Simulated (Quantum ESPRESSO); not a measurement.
# The (110) face of bcc K (4-atom slab): surface electronic structure

How far below the vacuum do the levels of the (110) face of bcc K (4-atom slab) lie, and where along the normal do they sit?

Method: DFT, PBE, plane waves, ultrasoft GBRV pseudopotentials, scalar-relativistic, in Quantum ESPRESSO 7.5.

The database entry behind the starting cell lists a temperature near 5 K, so it need not match the best structure at ambient conditions.

### 1. The structure

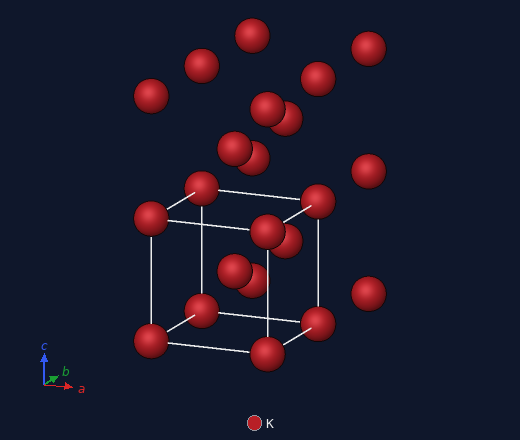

The cell as given, slightly off an axis (potassium red). 1×2×2 cells are drawn. This picture shows the conventional cell, with its axes. Some periodic images of atoms are drawn too.

### 2. The crystal that the slab is cut from: self-consistent run

The crystal itself, as given and without relaxation, is the reference for what the surface changes.

The input, scf.in:

```
&control
  calculation = 'scf'
  prefix = 'pes'
  outdir = './tmp'
  pseudo_dir = './pp'
  tprnfor = .true.
  tstress = .true.
/
&system
  ibrav = 0
  nat = 1
  ntyp = 1
  ecutwfc = 40.0
  ecutrho = 200.0
  occupations = 'smearing'
  nbnd = 17
  smearing = 'fd'
  degauss = 0.00367
/
&electrons
  conv_thr = 6e-09
  mixing_beta = 0.5
  electron_maxstep = 120
/
ATOMIC_SPECIES
K 39.0983 k_pbe_v1.4.uspp.F.UPF
CELL_PARAMETERS angstrom
 -2.612500000 2.612500000 2.612500000
 2.612500000 -2.612500000 2.612500000
 2.612500000 2.612500000 -2.612500000
ATOMIC_POSITIONS crystal
K 0.000000000 0.000000000 0.000000000
K_POINTS automatic
12 12 12 0 0 0
```

Command:

```
$ OMP_NUM_THREADS=1 mpirun -n 4 pw.x -nk 4 -in scf.in > scf.out
```

Log:

```text
Program PWSCF v.7.5 starts

     This program is part of the open-source Quantum ESPRESSO suite
     for quantum simulation of materials; please cite
         "P. Giannozzi et al., J. Phys.:Condens. Matter 21 395502 (2009);
         "P. Giannozzi et al., J. Phys.:Condens. Matter 29 465901 (2017);
         "P. Giannozzi et al., J. Chem. Phys. 152 154105 (2020);
          URL
     in publications or presentations arising from this work. More details at

     Parallel version (MPI & OpenMP), running on       4 processor cores
     Number of MPI processes:                 4
     Threads/MPI process:                     1

     MPI processes distributed on     1 nodes
     95968 MiB available memory on the printing compute node when the environment starts

     Current dimensions of program PWSCF are:
     Max number of different atomic species (ntypx) = 10
     Max number of k-points (npk) =  40000
     Max angular momentum in pseudopotentials (lmaxx) =  4
     Message from routine setup:
     using ibrav=0 with symmetry is DISCOURAGED, use correct ibrav instead

     K-points division:     npool     =       4
     Subspace diagonalization in iterative solution of the eigenvalue problem:
     a serial algorithm will be used

     G-vector sticks info
     --------------------
     sticks:   dense  smooth     PW     G-vecs:    dense   smooth      PW
     Sum        1105     875    307                22879    16415    3367

     Using Slab Decomposition

     bravais-lattice index     =            0
     lattice parameter (alat)  =       8.5510  a.u.
     unit-cell volume          =     481.3107 (a.u.)^3
     number of atoms/cell      =            1
     number of atomic types    =            1
     number of electrons       =         9.00
     number of Kohn-Sham states=           17
     kinetic-energy cutoff     =      40.0000  Ry
     charge density cutoff     =     200.0000  Ry
     scf convergence threshold =      6.0E-09
     mixing beta               =       0.5000
     number of iterations used =            8  plain     mixing
     Exchange-correlation=  SLA  PW   PBX  PBC
                           (   1   4   3   4   0   0   0)

     celldm(1)=   8.550978  celldm(2)=   0.000000  celldm(3)=   0.000000
     celldm(4)=   0.000000  celldm(5)=   0.000000  celldm(6)=   0.000000

     crystal axes: (cart. coord. in units of alat)
               a(1) = (  -0.577350   0.577350   0.577350 )
               a(2) = (   0.577350  -0.577350   0.577350 )
               a(3) = (   0.577350   0.577350  -0.577350 )

     reciprocal axes: (cart. coord. in units 2 pi/alat)
               b(1) = ( -0.000000  0.866025  0.866025 )
               b(2) = (  0.866025 -0.000000  0.866025 )
               b(3) = (  0.866025  0.866025  0.000000 )

     PseudoPot. # 1 for K  read from file:
     ./pp/k_pbe_v1.4.uspp.F.UPF
     Pseudo is Ultrasoft + core correction, Zval =  9.0
     Generated by new atomic code, or converted to UPF format
     Using radial grid of  841 points,  6 beta functions with:
                l(1) =   0
                l(2) =   0
                l(3) =   1
                l(4) =   1
                l(5) =   2
                l(6) =   2
     Q(r) pseudized with  6 coefficients,  rinner =    1.500   1.500   1.500
                                                       1.500   1.500

     atomic species   valence    mass     pseudopotential
     K                 9.00    39.09830     K ( 1.00)

     48 Sym. Ops., with inversion, found

   Cartesian axes

     site n.     atom                  positions (alat units)
         1        K      tau(   1) = (   0.0000000   0.0000000   0.0000000  )

     number of k points=    72  Fermi-Dirac smearing, width (Ry)=  0.0037
                       cart. coord. in units 2pi/alat
        k(    1) = (   0.0000000   0.0000000   0.0000000), wk =   0.0011574
        k(    2) = (   0.0721688   0.0721688   0.0000000), wk =   0.0138889
        k(    3) = (   0.1443376   0.1443376   0.0000000), wk =   0.0138889
        k(    4) = (   0.2165064   0.2165064   0.0000000), wk =   0.0138889
        k(    5) = (   0.2886751   0.2886751   0.0000000), wk =   0.0138889
        k(    6) = (   0.3608439   0.3608439   0.0000000), wk =   0.0138889
        k(    7) = (  -0.4330127  -0.4330127   0.0000000), wk =   0.0069444
        k(    8) = (   0.1443376   0.0721688   0.0721688), wk =   0.0277778
        k(    9) = (   0.2165064   0.1443376   0.0721688), wk =   0.0555556
        k(   10) = (   0.2886751   0.2165064   0.0721688), wk =   0.0555556
        k(   11) = (   0.3608439   0.2886751   0.0721688), wk =   0.0555556
        k(   12) = (   0.4330127   0.3608439   0.0721688), wk =   0.0555556
        k(   13) = (   0.2886751   0.1443376   0.1443376), wk =   0.0277778
        k(   14) = (   0.3608439   0.2165064   0.1443376), wk =   0.0555556
        k(   15) = (   0.4330127   0.2886751   0.1443376), wk =   0.0555556
        k(   16) = (   0.5051815   0.3608439   0.1443376), wk =   0.0277778
[...]
k(   65) = (  -0.7216878  -0.1443376  -0.1443376), wk =   0.0092593
        k(   66) = (  -0.0000000  -0.0000000   0.5773503), wk =   0.0069444
        k(   67) = (   0.0000000  -0.0721688   0.6495191), wk =   0.0277778
        k(   68) = (  -0.8660254  -0.1443376  -0.1443376), wk =   0.0138889
        k(   69) = (  -0.7938566  -0.0721688  -0.1443376), wk =   0.0277778
        k(   70) = (   0.0000000   0.0000000   0.7216878), wk =   0.0069444
        k(   71) = (  -0.8660254  -0.0721688  -0.0721688), wk =   0.0138889
        k(   72) = (  -0.8660254  -0.8660254  -0.8660254), wk =   0.0011574

     Dense  grid:    22879 G-vectors     FFT dimensions: (  40,  40,  40)

     Smooth grid:    16415 G-vectors     FFT dimensions: (  36,  36,  36)

     Estimated max dynamical RAM per process >      43.36 MB

     Estimated total dynamical RAM >     156.70 MB

     Initial potential from superposition of free atoms

     starting charge       8.4966, renormalised to       9.0000
     Starting wfcs are    8 randomized atomic wfcs +    9 random wfcs

     total cpu time spent up to now is        1.0 secs

     per-process dynamical memory:    29.0 Mb

     Self-consistent Calculation

     iteration #  1     ecut=    40.00 Ry     beta= 0.50
     Davidson diagonalization with overlap
     ethr =  1.00E-02,  avg # of iterations =  9.1

     total cpu time spent up to now is        2.0 secs

     total energy              =     -56.95525668 Ry
     estimated scf accuracy    <       0.22561604 Ry

     iteration #  2     ecut=    40.00 Ry     beta= 0.50
[...]
6.9861   7.1211   9.3389   9.5525  10.8176  11.4965  11.7393  11.8180
    13.9833

          k = 0.2887 0.2887 0.0000 (  2052 PWs)   bands (ev):

   -30.1972 -13.6974 -13.6595 -13.6407   1.0534   4.0942   5.3156   7.0134
     7.2279   7.3342   8.7360   8.8952  10.0629  12.2083  12.2105  12.5914
    13.5820

          k = 0.3608 0.3608 0.0000 (  2060 PWs)   bands (ev):

   -30.1963 -13.7110 -13.6644 -13.6409   1.7260   3.2982   5.1553   6.9164
     7.4458   7.9072   8.3167   8.5241   9.2993  12.4646  12.7116  13.1064
    13.6027

          k =-0.4330-0.4330 0.0000 (  2058 PWs)   bands (ev):

   -30.1960 -13.7158 -13.6659 -13.6410   2.3641   2.6212   5.1002   6.8477
     7.6886   7.9501   8.5021   8.5486   8.5920  12.6176  12.8446  12.8883
    14.4489

          k = 0.1443 0.0722 0.0722 (  2063 PWs)   bands (ev):

   -30.1998 -13.6556 -13.6445 -13.6422  -0.0180   5.8300   5.9010   6.4509
     6.8360   7.1972  10.2540  10.3166  10.5583  10.9478  11.4349  11.7937
    13.8863

          k = 0.2165 0.1443 0.0722 (  2060 PWs)   bands (ev):

[...]
14.1770

          k = 0.2887 0.2165 0.0722 (  2063 PWs)   bands (ev):

[...]
14.0544

          k = 0.3608 0.2887 0.0722 (  2053 PWs)   bands (ev):

[...]
13.8322

          k = 0.4330 0.3608 0.0722 (  2064 PWs)   bands (ev):

[...]
14.3306

          k = 0.2887 0.1443 0.1443 (  2058 PWs)   bands (ev):

[...]
14.7053

          k = 0.3608 0.2165 0.1443 (  2062 PWs)   bands (ev):

[...]
14.5272

          k = 0.4330 0.2887 0.1443 (  2063 PWs)   bands (ev):

[...]
14.5631

          k = 0.5052 0.3608 0.1443 (  2058 PWs)   bands (ev):

[...]
14.6743

          k = 0.4330 0.2165 0.2165 (  2065 PWs)   bands (ev):

[...]
k =-0.0000-0.0000 0.1443 (  2062 PWs)   bands (ev):

[...]
k = 0.0000-0.0722 0.2165 (  2058 PWs)   bands (ev):

[...]
k = 0.0000-0.1443 0.2887 (  2055 PWs)   bands (ev):

[...]
k = 0.0722-0.0722 0.2887 (  2054 PWs)   bands (ev):

[...]
k =-0.0000-0.2165 0.3608 (  2064 PWs)   bands (ev):

[...]
k = 0.0722-0.1443 0.3608 (  2056 PWs)   bands (ev):

[...]
k = 0.0000-0.2887 0.4330 (  2061 PWs)   bands (ev):

[...]
k = 0.0722-0.2165 0.4330 (  2057 PWs)   bands (ev):

[...]
k = 0.1443-0.1443 0.4330 (  2054 PWs)   bands (ev):

[...]
k =-0.8660-0.3608-0.3608 (  2056 PWs)   bands (ev):

[...]
k =-0.7939-0.2887-0.3608 (  2060 PWs)   bands (ev):

[...]
k =-0.7217-0.2165-0.3608 (  2067 PWs)   bands (ev):

[...]
k =-0.7217-0.2887-0.2887 (  2059 PWs)   bands (ev):

[...]
k =-0.6495-0.2165-0.2887 (  2058 PWs)   bands (ev):

[...]
k = 0.2887 0.2887 0.2887 (  2058 PWs)   bands (ev):

[...]
k = 0.3608 0.3608 0.2887 (  2050 PWs)   bands (ev):

[...]
k = 0.4330 0.4330 0.2887 (  2060 PWs)   bands (ev):

[...]
k = 0.0000 0.0000 0.2887 (  2070 PWs)   bands (ev):

[...]
k = 0.4330 0.3608 0.3608 (  2065 PWs)   bands (ev):

[...]
k = 0.0000-0.0722 0.3608 (  2054 PWs)   bands (ev):

[...]
k =-0.0000-0.1443 0.4330 (  2056 PWs)   bands (ev):

[...]
k = 0.0722-0.0722 0.4330 (  2057 PWs)   bands (ev):

[...]
k = 0.0000-0.2165 0.5052 (  2063 PWs)   bands (ev):

[...]
k = 0.0722-0.1443 0.5052 (  2058 PWs)   bands (ev):

[...]
k =-0.8660-0.2887-0.2887 (  2056 PWs)   bands (ev):

[...]
k =-0.7939-0.2165-0.2887 (  2056 PWs)   bands (ev):

[...]
k =-0.7217-0.1443-0.2887 (  2053 PWs)   bands (ev):

[...]
k =-0.7217-0.2165-0.2165 (  2043 PWs)   bands (ev):

[...]
k = 0.4330 0.4330 0.4330 (  2112 PWs)   bands (ev):

[...]
k = 0.0000 0.0000 0.4330 (  2058 PWs)   bands (ev):

[...]
k =-0.0000-0.0722 0.5052 (  2045 PWs)   bands (ev):

[...]
k = 0.0000-0.1443 0.5774 (  2053 PWs)   bands (ev):

[...]
k = 0.0722-0.0722 0.5774 (  2049 PWs)   bands (ev):

[...]
k =-0.8660-0.2165-0.2165 (  2046 PWs)   bands (ev):

[...]
k =-0.7939-0.1443-0.2165 (  2045 PWs)   bands (ev):

[...]
k =-0.7217-0.1443-0.1443 (  2052 PWs)   bands (ev):

[...]
15.2341

          k =-0.0000-0.0000 0.5774 (  2058 PWs)   bands (ev):

[...]
14.4631

          k = 0.0000-0.0722 0.6495 (  2041 PWs)   bands (ev):

[...]
14.6584

          k =-0.8660-0.1443-0.1443 (  2040 PWs)   bands (ev):

[...]
14.5960

          k =-0.7939-0.0722-0.1443 (  2029 PWs)   bands (ev):

   -30.1930 -13.6965 -13.6916 -13.6833   3.2230   3.5839   4.8521   5.6542
     5.9042   8.0182   8.2971   8.5522   8.9050  11.6324  11.6394  14.3693
    15.1900

          k = 0.0000 0.0000 0.7217 (  2026 PWs)   bands (ev):

   -30.1928 -13.6940 -13.6902 -13.6902   3.1737   3.7179   5.4346   5.4346
     5.4804   8.1127   8.2704   8.5423   8.5423  11.6659  11.6716  14.6298
    15.9125

          k =-0.8660-0.0722-0.0722 (  2000 PWs)   bands (ev):

   -30.1925 -13.6952 -13.6918 -13.6903   3.4591   3.5702   5.2267   5.4501
     5.6806   7.9275   8.3094   8.3225   8.4769  11.6826  11.6926  14.5716
    15.8923

          k =-0.8660-0.8660-0.8660 (  1974 PWs)   bands (ev):

   -30.1923 -13.6932 -13.6932 -13.6932   3.5796   3.5796   5.4742   5.4742
     5.4742   7.6232   8.3046   8.3046   8.3046  11.7245  11.7246  14.5464
    16.7937

     the Fermi energy is     1.9083 ev

!    total energy              =     -56.98817757 Ry
     estimated scf accuracy    <          3.4E-09 Ry
     smearing contrib. (-TS)   =      -0.00053360 Ry
     internal energy E=F+TS    =     -56.98764398 Ry

     The total energy is F=E-TS. E is the sum of the following terms:
     one-electron contribution =     -37.15918316 Ry
     hartree contribution      =      18.99524377 Ry
     xc contribution           =      -8.96920652 Ry
     ewald contribution        =     -29.85449807 Ry

     convergence has been achieved in   7 iterations

     Forces acting on atoms (cartesian axes, Ry/au):

     atom    1 type  1   force =     0.00000000    0.00000000    0.00000000

     Total force =     0.000000     Total SCF correction =     0.000000

     Computing stress (Cartesian axis) and pressure

          total   stress  (Ry/bohr**3)                   (kbar)     P=       -4.37
  -0.00002969   0.00000000   0.00000000           -4.37        0.00        0.00
   0.00000000  -0.00002969   0.00000000            0.00       -4.37        0.00
   0.00000000   0.00000000  -0.00002969            0.00        0.00       -4.37

     XML data file, charge density, pseudopotentials, collected wavefunctions

     Called by init_run:

     Called by electrons:

     Called by c_bands:

     Called by *egterg:

     Called by h_psi:
                                        0.00s GPU  (     800 calls)

     General routines

     Parallel routines

=------------------------------------------------------------------------------=
   JOB DONE.
=------------------------------------------------------------------------------=
```

It took 6 s on 4 MPI ranks of Intel Xeon 6975P-C (Granite Rapids), shared host.

This step gave:

- free energy: -775.3637 eV
- Fermi energy: 1.908 eV
- pressure: -0.437 GPa

The run ends at a pressure of -0.44 GPa.

(Part 1 of 7 ends here.)

[Logs are printed without paths, hosts, clocks, repeated set-up lines and the standing remarks that a program may print on its own settings, such as how far it seeks lower states.]

[Hosts, paths, dates, database ids (printed as entryN), source tags and the programs' standing remarks are cut or masked in the printed files.]

[Maps of the electrostatic potential energy from the unnamed code leave out the sawtooth potential of an applied field or a dipole correction, so their vacuum need not be flat; work functions include it.]
